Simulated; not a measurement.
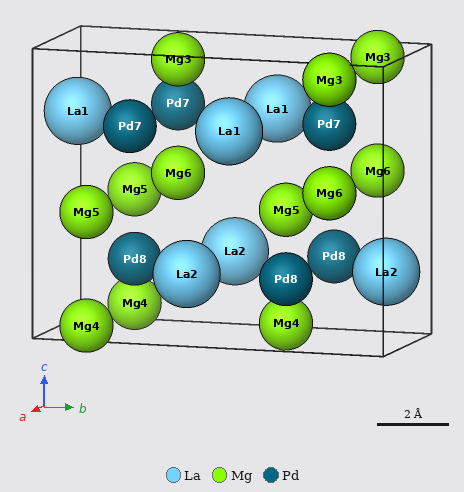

**Figure 1.** The structure as given in the input (spheres-only view of the cell 2 times as large as that of the calculation, set on its symmetry axes, seen slightly off an axis; atoms are numbered from 1 in the order of the input). An atom can appear more than once, as a periodic image.

**Run report: LaMg2Pd, geometry relaxation (part 1 of 2)**

The run: geometry relaxation of LaMg2Pd (Cmcm, 8 atoms in the cell). Method and program: DFT, PBEsol, plane waves, PAW, no spin polarisation.

The structure derives from a Materials Project entry. Figures and captions count atoms from 1; the log counts them from 0 in places.

## The input
```yaml
crystal:
  lattice:
    - [2.17873096, -5.2635277, 0.0]
    - [2.17873096, 5.2635277, 0.0]
    - [0.0, 0.0, 8.35497273]
  atoms:
    - { symbol: La, position: [0.43943853, 0.56056147, 0.75] }
    - { symbol: La, position: [0.56056147, 0.43943853, 0.25] }
    - { symbol: Mg, position: [0.15374736, 0.84625264, 0.94591863] }
    - { symbol: Mg, position: [0.84625264, 0.15374736, 0.05408137] }
    - { symbol: Mg, position: [0.84625264, 0.15374736, 0.44591863] }
    - { symbol: Mg, position: [0.15374736, 0.84625264, 0.55408137] }
    - { symbol: Pd, position: [0.72248712, 0.27751288, 0.75] }
    - { symbol: Pd, position: [0.27751288, 0.72248712, 0.25] }
basis:
  ecutwfc: 420
kpoints:
  mp_grid: { grid: [8, 8, 4], shift: [0.5, 0.5, 0.5] }
hamiltonian:
  xc: pbesol
scf:
  occupations: { method: gaussian, width: 0.15 }
output:
  forces: true
  eigenvalues: true
  stress: true
relax:
  adjacent_minimum: "off"
  f_tol: 0.005
  max_steps: 80
  cell: { stress_tol: 0.05 }
```

Launch command:
```bash
dft run input.yaml --threads 8 --pin off --max-ram 14336MiB --backend cpu --events-out ev --progress --plain --runs-dir out
```

## Log
```
Engine: dft, aarch64-unknown-linux-gnu
Pseudopotentials: kind: paw
Pseudopotential: La, paw, valence charge 11, recommended cutoff 420 eV (normal), La.paw
Pseudopotential: Mg, paw, valence charge 10, recommended cutoff 420 eV (normal), Mg.paw
Pseudopotential: Pd, paw, valence charge 18, recommended cutoff 420 eV (normal), Pd.paw
Functional definition: PBEsol
  exchange = pbesol_x
  correlation = pbesol_c
Crystal: 8 atoms, lattice volume = 191.626 Å³
Basis set: ecut = 420 eV, 3753 PW (Γ), exchange–correlation on 80×80×120 points (8 copies of the dense FFT grid, shifted against one another)
Bands: 59, of which v1, the nominal top of the filled ones, is band 49 counted from 1 (48 counted from 0)
Symmetry: 8 space group operations
Space group: Cmcm (ITA 63), of the structure as read, at distance tolerance 5.8e-5 Å
k-points: 40 of 256
Non-local potential: La, projectors of the file, l = 0: 3, l = 1: 2, l = 2: 2, l = 3: 3
Non-local potential: Mg, projectors of the file, l = 0: 3, l = 1: 2, l = 2: 1
Non-local potential: Pd, projectors of the file, l = 0: 2, l = 1: 2, l = 2: 2, l = 3: 1
PAW form: soft (Blöchl's): semilocal exchange-correlation on the pseudo side does not see the compensation charge
PAW frozen core: La, regenerated for the run's functional, and the local potential with it (the file was generated under x = pbe(κ = 0.804, μ = 0.2195149727645171), c = pbe(β = 0.06672455060314922))
PAW frozen core: Mg, regenerated for the run's functional, and the local potential with it (the file was generated under x = pbe(κ = 0.804, μ = 0.2195149727645171), c = pbe(β = 0.06672455060314922))
PAW frozen core: Pd, regenerated for the run's functional, and the local potential with it (the file was generated under x = pbe(κ = 0.804, μ = 0.2195149727645171), c = pbe(β = 0.06672455060314922))
PAW one-centre angular grid: La, 590 points (default); XC on 64 Gauss nodes
PAW one-centre angular grid: Mg, 110 points (default); XC on 64 Gauss nodes
PAW one-centre angular grid: Pd, 590 points (default); XC on 64 Gauss nodes
Initial density: superposition of atomic densities (neutral atoms: chi_scale 0, normalization atom), corrected by the library's trained network
Initial wavefunctions: pseudopotential atomic-orbital guess
Functional: x = pbesol(κ = 0.804, μ = 0.12345679012345678), c = pbesol(β = 0.046)
SCF iter   1: F=—  HF=-33788.117369 eV  |F-HF|=—  |Δ(HF+E_count)|=         —  Δρ=5.00e-3  dr2=5.59e-2  ethr=1.77e-3  ⟨swp⟩=8.3  Hψ=9540  notcnv=0
preconditioner: auto → Kerker (q_TF=auto, 2.440 Å⁻¹)  [metal: Δε(μ)=0.008 eV  Ē_g=7.569 eV  σ=0.150 eV  W_gap=0.03  n_scr=50 (ndim 8)  ℏωp=18.2 eV  f_vac=0.000  D(μ)=4.83/eV (n_scr^D=26)]
SCF iter   2: F=—  HF=-33788.111176 eV  |F-HF|=—  |Δ(HF+E_count)|=   6.19e-3  Δρ=1.82e-3  dr2=7.02e-3  ethr=5.70e-5  ⟨swp⟩=2.5  Hψ=4243  notcnv=0  defer=3
SCF iter   3: F=—  HF=-33788.110308 eV  |F-HF|=—  |Δ(HF+E_count)|=   8.68e-4  Δρ=9.06e-4  dr2=1.77e-3  ethr=7.16e-6  ⟨swp⟩=2.0  Hψ=2731  notcnv=0  defer=3
SCF iter   4: F=—  HF=-33788.110004 eV  |F-HF|=—  |Δ(HF+E_count)|=   3.05e-4  Δρ=2.11e-4  dr2=1.72e-4  ethr=1.81e-6  ⟨swp⟩=2.1  Hψ=3199  notcnv=0  defer=3
SCF iter   5: F=—  HF=-33788.109967 eV  |F-HF|=—  |Δ(HF+E_count)|=   3.62e-5  Δρ=6.08e-5  dr2=1.26e-5  ethr=1.76e-7  ⟨swp⟩=2.2  Hψ=3164  notcnv=0  defer=3
SCF iter   6: F=—  HF=-33788.110048 eV  |F-HF|=—  |Δ(HF+E_count)|=   8.02e-5  Δρ=1.99e-5  dr2=5.69e-7  ethr=1.29e-8  ⟨swp⟩=2.0  Hψ=3877  notcnv=0  defer=1
SCF iter   7: F=-33788.110047 eV  HF=-33788.110047 eV  |F-HF|=5.10e-9  |Δ(HF+E_count)|=   2.18e-7  Δρ=3.87e-6  dr2=3.34e-8  ethr=1.02e-10  ⟨swp⟩=15.4  Hψ=13567  notcnv=0
SCF 1 converged in 7 iterations: F = -33788.110047 eV  dr2 = 3.34e-8
  greatest PAW one-centre occupation: 1.000 electrons in one spin orbital (limit 2), on the Mg atom at site 5 (counted from 0), in its partial waves of l = 0
relax step   1: F+E_penalty+E_count = -33788.11004734 eV  Δ(F+E_penalty+E_count) = +0.000e0 eV  max|allowed force component| = 2.966e-2 eV/Å  Δτ_max = 0.0000 Å  P = -2.147 GPa  Ω = 191.626 Å³  (7 SCF iters, dr2 threshold 1.00e-7 eV, accepted)
Crystal: 8 atoms, lattice volume = 181.534 Å³
Basis set: ecut = 420 eV, 3557 PW (Γ), exchange–correlation on 80×80×120 points (8 copies of the dense FFT grid, shifted against one another)
Initial density: handed on by an earlier stage of this run
Initial wavefunctions: those handed on with the density
iter 1 solved again at ethr=6.75e-4 eV; its pass at ethr=3.10e-3 eV (dr2=6.61e-1 eV) is discarded
SCF iter   1: F=—  HF=-33788.259853 eV  |F-HF|=—  |Δ(HF+E_count)|=         —  Δρ=1.29e-2  dr2=6.79e-1  ethr=6.75e-4  ⟨swp⟩=1.1  Hψ=11870  notcnv=0
preconditioner: auto → Kerker (q_TF=auto, 2.462 Å⁻¹)  [metal: Δε(μ)=0.023 eV  Ē_g=7.606 eV  σ=0.150 eV  W_gap=0.09  n_scr=42 (ndim 8)  ℏωp=18.7 eV  f_vac=0.000  D(μ)=5.00/eV (n_scr^D=34)]
SCF iter   2: F=—  HF=-33788.166336 eV  |F-HF|=—  |Δ(HF+E_count)|=   9.35e-2  Δρ=6.39e-3  dr2=5.76e-2  ethr=6.75e-4  ⟨swp⟩=3.4  Hψ=3676  notcnv=0  defer=4
SCF iter   3: F=—  HF=-33788.156156 eV  |F-HF|=—  |Δ(HF+E_count)|=   1.02e-2  Δρ=2.31e-3  dr2=1.94e-2  ethr=5.88e-5  ⟨swp⟩=2.0  Hψ=3193  notcnv=0  defer=8
SCF iter   4: F=—  HF=-33788.151689 eV  |F-HF|=—  |Δ(HF+E_count)|=   4.47e-3  Δρ=6.41e-4  dr2=2.23e-3  ethr=1.98e-5  ⟨swp⟩=2.0  Hψ=3173  notcnv=0  defer=8
SCF iter   5: F=—  HF=-33788.151153 eV  |F-HF|=—  |Δ(HF+E_count)|=   5.36e-4  Δρ=1.09e-4  dr2=8.62e-5  ethr=2.27e-6  ⟨swp⟩=2.0  Hψ=2988  notcnv=0  defer=8
SCF iter   6: F=—  HF=-33788.151226 eV  |F-HF|=—  |Δ(HF+E_count)|=   7.34e-5  Δρ=2.41e-5  dr2=3.23e-6  ethr=8.79e-8  ⟨swp⟩=2.0  Hψ=3039  notcnv=0  defer=15
SCF iter   7: F=-33788.151225 eV  HF=-33788.151225 eV  |F-HF|=6.77e-8  |Δ(HF+E_count)|=   8.20e-7  Δρ=7.75e-6  dr2=1.41e-7  ethr=8.16e-10  ⟨swp⟩=14.6  Hψ=13659  notcnv=0
SCF 2 converged in 7 iterations: F = -33788.151225 eV  dr2 = 1.41e-7
relax step   2: F+E_penalty+E_count = -33788.15122543 eV  Δ(F+E_penalty+E_count) = -4.118e-2 eV  max|allowed force component| = 6.730e-2 eV/Å  Δτ_max = 0.0197 Å  P = +0.948 GPa  Ω = 181.534 Å³  energy of the carried Pulay correction = +6.090e-4 eV  (7 SCF iters, dr2 threshold 8.00e-7 eV, accepted)
Crystal: 8 atoms, lattice volume = 184.574 Å³
Basis set: ecut = 420 eV, 3617 PW (Γ), exchange–correlation on 80×80×120 points (8 copies of the dense FFT grid, shifted against one another)
iter 1 solved again at ethr=7.48e-5 eV; its pass at ethr=3.10e-3 eV (dr2=7.33e-2 eV) is discarded
SCF iter   1: F=—  HF=-33788.175866 eV  |F-HF|=—  |Δ(HF+E_count)|=         —  Δρ=4.15e-3  dr2=7.52e-2  ethr=7.48e-5  ⟨swp⟩=1.0  Hψ=11607  notcnv=0
preconditioner: auto → Kerker (q_TF=auto, 2.455 Å⁻¹)  [metal: Δε(μ)=0.015 eV  Ē_g=7.769 eV  σ=0.150 eV  W_gap=0.06  n_scr=50 (ndim 8)  ℏωp=18.5 eV  f_vac=0.000  D(μ)=4.72/eV (n_scr^D=26)]
SCF iter   2: F=—  HF=-33788.164063 eV  |F-HF|=—  |Δ(HF+E_count)|=   1.18e-2  Δρ=2.06e-3  dr2=9.54e-3  ethr=7.48e-5  ⟨swp⟩=2.0  Hψ=2951  notcnv=0
SCF iter   3: F=—  HF=-33788.162265 eV  |F-HF|=—  |Δ(HF+E_count)|=   1.80e-3  Δρ=8.42e-4  dr2=3.70e-3  ethr=9.74e-6  ⟨swp⟩=2.0  Hψ=2859  notcnv=0
SCF iter   4: F=—  HF=-33788.161437 eV  |F-HF|=—  |Δ(HF+E_count)|=   8.28e-4  Δρ=1.80e-4  dr2=1.20e-4  ethr=3.78e-6  ⟨swp⟩=2.0  Hψ=3165  notcnv=0
SCF iter   5: F=—  HF=-33788.161485 eV  |F-HF|=—  |Δ(HF+E_count)|=   4.78e-5  Δρ=5.38e-5  dr2=1.16e-5  ethr=1.23e-7  ⟨swp⟩=2.0  Hψ=3441  notcnv=0
SCF iter   6: F=-33788.161483 eV  HF=-33788.161483 eV  |F-HF|=4.53e-7  |Δ(HF+E_count)|=   2.29e-6  Δρ=1.76e-5  dr2=6.90e-7  ethr=8.16e-10  ⟨swp⟩=11.3  Hψ=14494  notcnv=0
SCF 3 converged in 6 iterations: F = -33788.161483 eV  dr2 = 6.90e-7
relax step   3: F+E_penalty+E_count = -33788.16148252 eV  Δ(F+E_penalty+E_count) = -1.026e-2 eV  max|allowed force component| = 4.958e-3 eV/Å  Δτ_max = 0.0119 Å  P = -0.061 GPa  Ω = 184.574 Å³  energy of the carried Pulay correction = +4.221e-4 eV  (6 SCF iters, dr2 threshold 8.00e-7 eV, accepted)
Crystal: 8 atoms, lattice volume = 184.389 Å³
Basis set: ecut = 420 eV, 3601 PW (Γ), exchange–correlation on 80×80×120 points (8 copies of the dense FFT grid, shifted against one another)
iter 1 solved again at ethr=2.31e-7 eV; its pass at ethr=3.10e-3 eV (dr2=2.26e-4 eV) is discarded
SCF iter   1: F=—  HF=-33788.161536 eV  |F-HF|=—  |Δ(HF+E_count)|=         —  Δρ=2.40e-4  dr2=2.73e-4  ethr=2.31e-7  ⟨swp⟩=2.0  Hψ=11168  notcnv=0
preconditioner: auto → Kerker (q_TF=auto, 2.455 Å⁻¹)  [metal: Δε(μ)=0.031 eV  Ē_g=7.718 eV  σ=0.150 eV  W_gap=0.12  n_scr=50 (ndim 8)  ℏωp=18.5 eV  f_vac=0.000  D(μ)=4.80/eV (n_scr^D=26)]
SCF iter   2: F=—  HF=-33788.161500 eV  |F-HF|=—  |Δ(HF+E_count)|=   3.59e-5  Δρ=1.24e-4  dr2=3.08e-5  ethr=2.31e-7  ⟨swp⟩=2.0  Hψ=3004  notcnv=0
SCF iter   3: F=—  HF=-33788.161494 eV  |F-HF|=—  |Δ(HF+E_count)|=   5.94e-6  Δρ=4.84e-5  dr2=1.42e-5  ethr=3.14e-8  ⟨swp⟩=2.0  Hψ=3717  notcnv=0
SCF iter   4: F=—  HF=-33788.161571 eV  |F-HF|=—  |Δ(HF+E_count)|=   7.69e-5  Δρ=1.13e-5  dr2=7.97e-7  ethr=1.45e-8  ⟨swp⟩=2.0  Hψ=3036  notcnv=0
SCF iter   5: F=—  HF=-33788.161571 eV  |F-HF|=—  |Δ(HF+E_count)|=   2.09e-7  Δρ=2.70e-6  dr2=3.97e-8  ethr=8.13e-10  ⟨swp⟩=2.0  Hψ=3118  notcnv=0
SCF iter   6: F=-33788.161571 eV  HF=-33788.161571 eV  |F-HF|=8.51e-10  |Δ(HF+E_count)|=   8.69e-9  Δρ=6.75e-7  dr2=1.26e-9  ethr=2.56e-11  ⟨swp⟩=6.9  Hψ=10199  notcnv=0
SCF 4 converged in 6 iterations: F = -33788.161571 eV  dr2 = 1.26e-9
relax step   4: F+E_penalty+E_count = -33788.16157095 eV  Δ(F+E_penalty+E_count) = -8.843e-5 eV  max|allowed force component| = 2.419e-3 eV/Å  Δτ_max = 0.0011 Å  P = -0.005 GPa  Ω = 184.389 Å³  energy of the carried Pulay correction = +4.334e-4 eV  (6 SCF iters, dr2 threshold 2.51e-8 eV, accepted)
Initial wavefunctions: pseudopotential atomic-orbital guess (no wavefunctions were taken with the density)
iter 1 solved again at ethr=1.40e-6 eV; its pass at ethr=3.10e-3 eV (dr2=1.38e-3 eV) is discarded
SCF iter   1: F=—  HF=-33788.160999 eV  |F-HF|=—  |Δ(HF+E_count)|=         —  Δρ=3.06e-5  dr2=3.14e-7  ethr=1.40e-6  ⟨swp⟩=4.2  Hψ=15387  notcnv=0
eigensolver tolerance schedule: the retry pair's looser diagonalisation over-reported the residual by 4379.17 of it (diagonalisation noise at an unbounded share of the residual, at the tolerance the schedule requests for it); recorded, not acted on — ethr = c·dr2/N_el stays at c = 1.0e-1
preconditioner: auto → Kerker (q_TF=auto, 2.455 Å⁻¹)  [metal: Δε(μ)=0.030 eV  Ē_g=7.722 eV  σ=0.150 eV  W_gap=0.11  n_scr=50 (ndim 8)  ℏωp=18.5 eV  f_vac=0.000  D(μ)=4.80/eV (n_scr^D=26)]
SCF iter   2: F=—  HF=-33788.161084 eV  |F-HF|=—  |Δ(HF+E_count)|=   8.45e-5  Δρ=1.58e-5  dr2=1.63e-7  ethr=3.21e-10  ⟨swp⟩=3.8  Hψ=5601  notcnv=0
SCF iter   3: F=—  HF=-33788.161084 eV  |F-HF|=—  |Δ(HF+E_count)|=   3.03e-8  Δρ=6.53e-6  dr2=1.69e-8  ethr=1.67e-10  ⟨swp⟩=2.0  Hψ=2897  notcnv=0
SCF iter   4: F=—  HF=-33788.161084 eV  |F-HF|=—  |Δ(HF+E_count)|=   8.97e-9  Δρ=9.57e-7  dr2=9.18e-10  ethr=1.72e-11  ⟨swp⟩=2.1  Hψ=4262  notcnv=0
SCF iter   5: F=-33788.161084 eV  HF=-33788.161084 eV  |F-HF|=2.91e-11  |Δ(HF+E_count)|=  2.11e-10  Δρ=1.71e-7  dr2=7.20e-11  ethr=1.00e-12  ⟨swp⟩=8.3  Hψ=11216  notcnv=0
SCF 5 converged in 5 iterations: F = -33788.161084 eV  dr2 = 7.20e-11
relax step   5: F+E_penalty+E_count = -33788.16108361 eV  Δ(F+E_penalty+E_count) = +4.873e-4 eV  max|allowed force component| = 2.464e-3 eV/Å  Δτ_max = 0.0000 Å  P = -0.002 GPa  Ω = 184.389 Å³  stress off target by 2.28e-2 GPa  SCF on the basis re-selected at this cell (its energy is not comparable with the rows above)  (5 SCF iters)
```

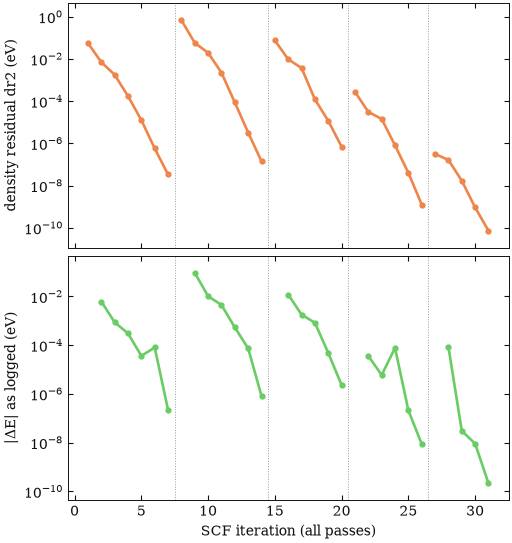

**Figure 2.** Convergence of the self-consistent field: density residual dr2 and size of the energy change against the SCF iteration. The dotted lines part the SCF passes of the relaxation: geometry steps, rejected trials and re-solves on a re-selected basis. The 5 passes take 5 to 7 iterations each, 31 in all.

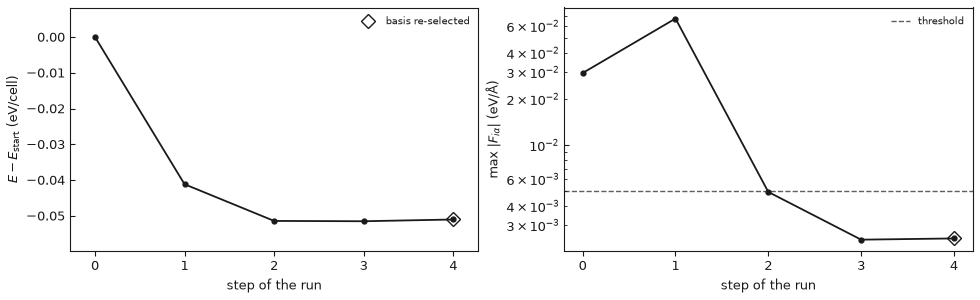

**Figure 3.** Progress of the relaxation, step by step (the first geometry is step 0 here and step 1 in the log).

Run time: the run behind this (8 atoms in its input) needed 16 s (wall time) on 8 threads of Arm Neoverse V2, with a peak memory of 1 GiB. The host was shared with other jobs. The program was a development build.
